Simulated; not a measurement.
## Run report: Mo₁₂RuO₄, single-point calculation (part 1 of 2)

Mo₁₂RuO₄ (slab, 17 atoms in the cell), computed with DFT PBE+D3(BJ), scalar-relativistic, plane waves, PAW, no spin polarisation.

The structure derives from an entry of the Crystallography Open Database. It belongs to a series of runs on one base structure; here: the whole at its places in the relaxed adsorbed structure. Figures and captions count atoms from 1; the log counts them from 0 in places.

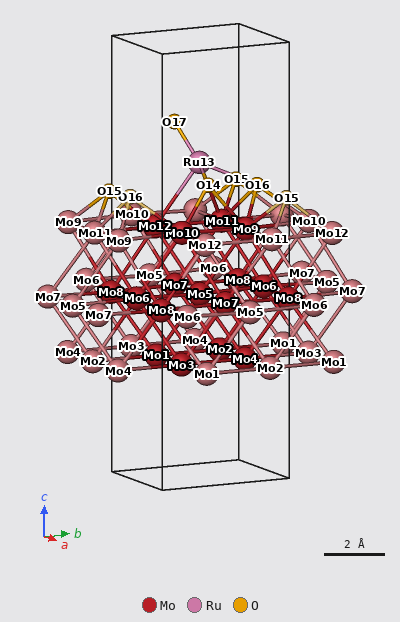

Figure 1. The structure (ball-and-stick view of the cell of the calculation, with the vacuum cut short, seen slightly off an axis; neighbours outside the cell are drawn fainter; atoms are numbered from 1 in the order of the input).

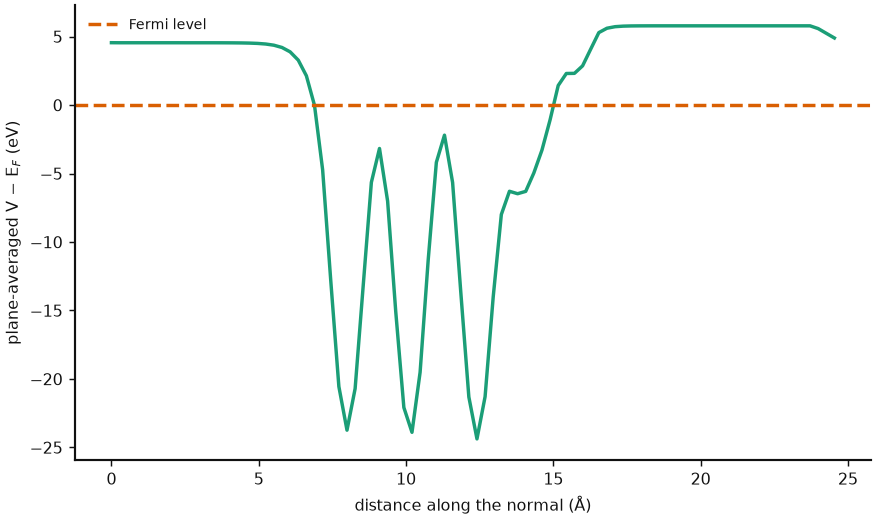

Figure 2. Plane average of the electrostatic potential energy of an electron across the cell, from the Fermi level. The vacuum level lies 5.78 eV above the Fermi level on the upper side and 4.55 eV on the lower.

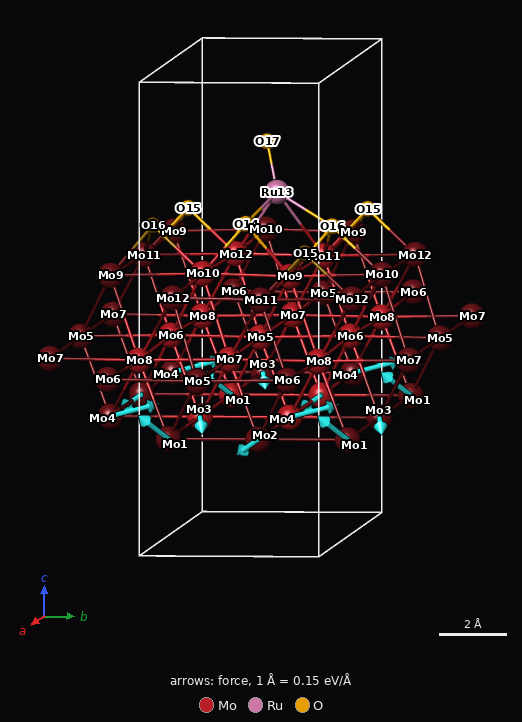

Figure 3. Forces on the atoms as teal arrows (ball-and-stick view of the cell of the calculation, with the vacuum cut short, seen slightly off an axis; neighbours outside the cell are drawn fainter; atoms are numbered from 1 in the order of the input); the smallest are left out. The largest act on Mo4 (0.25 eV/Å); Mo1 (0.22 eV/Å); Mo2 (0.16 eV/Å); Mo3 (0.11 eV/Å). The geometry is not a stationary point of this energy.

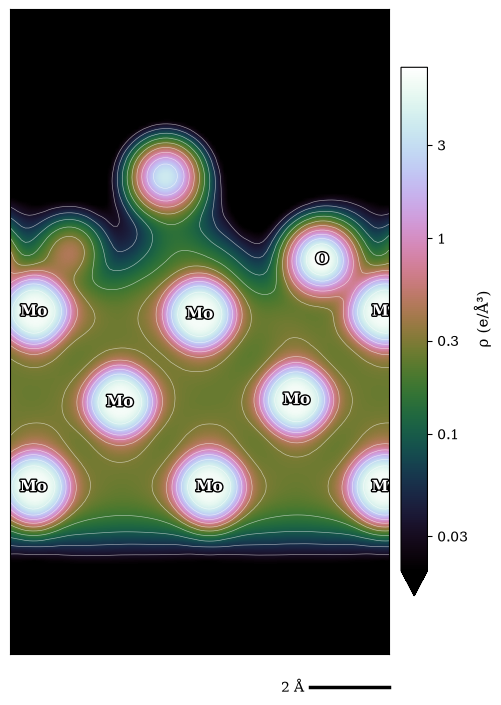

Figure 4. Valence electron density on the (110) plane of the calculation cell, a cut from vacuum to vacuum. Mo–O (2.06 Å): ρ is about 0.74 e/Å³ halfway. The density dies away to nearly zero in the vacuum. Core electrons are frozen (PAW), so the fields are smoothed inside the atomic spheres.

The input that produced these results follows, with the program's output.

The input
```yaml
crystal:
  lattice:
    - [5.4216946106, 0.0, 0.0]
    - [-1.8072315369, 5.1116226996, 0.0]
    - [0.0, 0.0, 24.8170951124]
  atoms:
    - { symbol: Mo, position: [0.25, 0.25, 0.3223584373] }
    - { symbol: Mo, position: [0.25, 0.75, 0.3223584373] }
    - { symbol: Mo, position: [0.75, 0.25, 0.3223584373] }
    - { symbol: Mo, position: [0.75, 0.75, 0.3223584373] }
    - { symbol: Mo, position: [0.4941754782, 0.4957198281, 0.4088290726] }
    - { symbol: Mo, position: [0.4949360883, -0.001976508, 0.4108182999] }
    - { symbol: Mo, position: [-0.0092865618, 0.4990292384, 0.4084998144] }
    - { symbol: Mo, position: [-0.0096545074, -0.0044159321, 0.4067873703] }
    - { symbol: Mo, position: [0.7554648186, 0.7535471598, 0.5003966507] }
    - { symbol: Mo, position: [0.7362352453, 0.2597537322, 0.5023960911] }
    - { symbol: Mo, position: [0.2517633181, 0.7644906509, 0.4983505351] }
    - { symbol: Mo, position: [0.2032358169, 0.2573351451, 0.4975942261] }
    - { symbol: Ru, position: [0.3636551315, 0.5440857161, 0.5847976208] }
    - { symbol: O, position: [0.688703469, 0.4831278098, 0.5626222634] }
    - { symbol: O, position: [0.0733569797, -0.0531520754, 0.5475895306] }
    - { symbol: O, position: [0.5621135691, 0.9206198633, 0.5530181956] }
    - { symbol: O, position: [0.1752505331, 0.4229994885, 0.6379301464] }
basis:
  ecutwfc: 420
kpoints:
  mp_grid: { grid: [4, 4, 1] }
hamiltonian:
  xc: pbe
  dispersion: d3bj
scf:
  occupations: { method: gaussian, width: 0.1 }
output:
  forces: true
  eigenvalues: true
  write_density: true
  volumetric_format: npy
efield:
  axis: 3
  dipole_correction: true
  ramp_width: 0.04
```

Run as:
```bash
dft run input.yaml --threads 4 --pin off --max-ram 10240MiB --backend cpu --events-out ev --progress --plain --runs-dir out
```

The program's output
```
Engine: dft, x86_64-unknown-linux-gnu
Pseudopotentials: kind: paw
Pseudopotential: Mo, paw, valence charge 14, recommended cutoff 420 eV (normal), Mo.paw
Pseudopotential: Ru, paw, valence charge 16, recommended cutoff 420 eV (normal), Ru.paw
Pseudopotential: O, paw, valence charge 6, recommended cutoff 420 eV (normal), O.paw
Functional definition: PBE
  parameter kappa = 0.804
  parameter beta = 0.06672455060314922
  exchange = pbe_x(kappa = kappa, mu = beta*pi^2/3)
  correlation = pbe_c(beta = beta)
Crystal: 17 atoms, lattice volume = 687.772 Å³
Basis set: ecut = 420 eV, 13383 PW (Γ), exchange–correlation on 80×80×360 points (8 copies of the dense FFT grid, shifted against one another)
Bands: 125, of which v1, the nominal top of the filled ones, is band 104 counted from 1 (103 counted from 0)
Symmetry: 1 space group operations
Space group: P1 (ITA 1), of the structure as read, at distance tolerance 8.8e-5 Å
k-points: 10 of 16 (time reversal used)
Non-local potential: Mo, projectors of the file, l = 0: 3, l = 1: 2, l = 2: 2, l = 3: 1
Non-local potential: Ru, projectors of the file, l = 0: 3, l = 1: 2, l = 2: 2, l = 3: 1
Non-local potential: O, projectors of the file, l = 0: 2, l = 1: 2, l = 2: 1
PAW form: soft (Blöchl's): semilocal exchange-correlation on the pseudo side does not see the compensation charge
PAW one-centre angular grid: Mo, 590 points (default); XC on 64 Gauss nodes
PAW one-centre angular grid: Ru, 590 points (default); XC on 64 Gauss nodes
PAW one-centre angular grid: O, 110 points (default); XC on 64 Gauss nodes
Initial density: superposition of atomic densities (neutral atoms: chi_scale 0, normalization atom), corrected by the library's trained network
Initial wavefunctions: pseudopotential atomic-orbital guess
Functional: x = pbe(κ = 0.804, μ = 0.2195149727645171), c = pbe(β = 0.06672455060314922)
SCF iter   1: F=—  HF=-67618.413642 eV  |F-HF|=—  |Δ(HF+E_count)|=         —  Δρ=7.62e-3  dr2=7.91e-1  ethr=1.77e-3  p=-0.190 e·Å  D=-5.01e-2 V/Å  ΔV_dip=1.24 eV  dr2_dipole=1.96e-1  V_vac-E_F(+/−)=5.86/4.62 eV  ⟨swp⟩=8.9  Hψ=6461  notcnv=0
efield: sawtooth ramp at fractional position 0.9601 (placed from the atoms, in the widest stretch of the axis that holds none; the zero of the levels goes with the place), width 0.0400; the density the first Hamiltonian is built on has a dipole p = -0.190 e·Å; the dipole correction subtracts the counter field D = -5.01e-2 V/Å, which shifts the + side's vacuum level by +1.24 eV against the − side's; the planar-averaged density in the ramp window peaks in size at 2.6e-5 e/Å³
preconditioner: auto → LDOS  [metal: Δε(μ)=0.008 eV  Ē_g=5.846 eV  σ=0.100 eV  W_gap=0.05  n_scr=116 (ndim 8)  ℏωp=14.4 eV  f_vac=0.605  D(μ)=13.29/eV (n_scr^D=76)  β→1.0]
SCF iter   2: F=—  HF=-67618.396507 eV  |F-HF|=—  |Δ(HF+E_count)|=   1.71e-2  Δρ=4.38e-3  dr2=1.40e-1  ethr=3.80e-4  p=-0.181 e·Å  D=-4.76e-2 V/Å  ΔV_dip=1.18 eV  dr2_dipole=2.88e-3  V_vac-E_F(+/−)=5.72/4.54 eV  ⟨swp⟩=2.0  Hψ=2024  notcnv=0  defer=109
SCF iter   3: F=—  HF=-67618.374652 eV  |F-HF|=—  |Δ(HF+E_count)|=   2.19e-2  Δρ=1.41e-3  dr2=1.99e-2  ethr=6.71e-5  p=-0.190 e·Å  D=-5.00e-2 V/Å  ΔV_dip=1.24 eV  dr2_dipole=9.67e-4  V_vac-E_F(+/−)=5.80/4.56 eV  ⟨swp⟩=2.2  Hψ=2124  notcnv=0  defer=109
SCF iter   4: F=—  HF=-67618.371175 eV  |F-HF|=—  |Δ(HF+E_count)|=   3.48e-3  Δρ=2.67e-4  dr2=1.07e-3  ethr=9.56e-6  p=-0.190 e·Å  D=-5.01e-2 V/Å  ΔV_dip=1.24 eV  dr2_dipole=2.13e-4  V_vac-E_F(+/−)=5.79/4.55 eV  ⟨swp⟩=3.7  Hψ=2633  notcnv=0  defer=109
SCF iter   5: F=—  HF=-67618.371178 eV  |F-HF|=—  |Δ(HF+E_count)|=   3.65e-6  Δρ=7.19e-5  dr2=6.25e-5  ethr=5.14e-7  p=-0.190 e·Å  D=-4.99e-2 V/Å  ΔV_dip=1.24 eV  dr2_dipole=8.38e-6  V_vac-E_F(+/−)=5.79/4.55 eV  ⟨swp⟩=2.1  Hψ=1640  notcnv=0  defer=109
SCF iter   6: F=—  HF=-67618.371437 eV  |F-HF|=—  |Δ(HF+E_count)|=   2.59e-4  Δρ=3.09e-5  dr2=6.94e-6  ethr=3.01e-8  p=-0.189 e·Å  D=-4.98e-2 V/Å  ΔV_dip=1.24 eV  dr2_dipole=5.30e-7  V_vac-E_F(+/−)=5.78/4.55 eV  ⟨swp⟩=2.0  Hψ=1854  notcnv=0  defer=8
SCF iter   7: F=—  HF=-67618.371443 eV  |F-HF|=—  |Δ(HF+E_count)|=   5.24e-6  Δρ=1.14e-5  dr2=1.30e-6  ethr=3.34e-9  p=-0.189 e·Å  D=-4.98e-2 V/Å  ΔV_dip=1.24 eV  dr2_dipole=2.38e-9  V_vac-E_F(+/−)=5.78/4.55 eV  ⟨swp⟩=2.5  Hψ=1945  notcnv=0  defer=8
SCF iter   8: F=—  HF=-67618.371443 eV  |F-HF|=—  |Δ(HF+E_count)|=   6.20e-7  Δρ=3.95e-6  dr2=1.75e-7  ethr=6.24e-10  p=-0.189 e·Å  D=-4.98e-2 V/Å  ΔV_dip=1.24 eV  dr2_dipole=5.91e-11  V_vac-E_F(+/−)=5.78/4.55 eV  ⟨swp⟩=2.8  Hψ=2206  notcnv=0  defer=8
SCF iter   9: F=-67618.371443 eV  HF=-67618.371443 eV  |F-HF|=3.81e-8  |Δ(HF+E_count)|=   2.15e-7  Δρ=1.39e-6  dr2=2.57e-8  ethr=4.81e-11  p=-0.190 e·Å  D=-4.99e-2 V/Å  ΔV_dip=1.24 eV  dr2_dipole=9.91e-10  V_vac-E_F(+/−)=5.78/4.55 eV  ⟨swp⟩=14.0  Hψ=5922  notcnv=0
SCF 1 converged in 9 iterations: F = -67618.371443 eV  dr2 = 2.57e-8
  greatest PAW one-centre occupation: 0.998 electrons in one spin orbital (limit 2), on the Mo atom at site 3 (counted from 0), in its partial waves of l = 0
SCF converged after 9 iterations
Free energy (F): -67618.371443 eV
Harris-Foulkes:  -67618.371443 eV  (|F-HF|=3.81e-8)
Internal energy: -67618.305245 eV  (E = F + TS)
E sigma→0 (E₀):  -67618.338344 eV
Entropy (-TS):   -0.066199 eV (-3.894 meV/atom)
Fermi energy:    3.154230 eV
Dipole field:    D = -0.049839 V/Å  (p = -0.189431 e·Å, saw-weighted, corrected)
Work function:   Φ+ = 5.7832 eV   Φ− = 4.5463 eV
Levels:          The Fermi level and band energies are counted from a zero that moves with the ramp; work functions are not
```

The PBE+D3(BJ) single point behind this (17 atoms in its input) needed 13 s (wall time) on 4 threads of Intel Xeon 6975P-C (Granite Rapids), with a peak memory of 2 GiB. The host was shared with other jobs. The program was a development build.
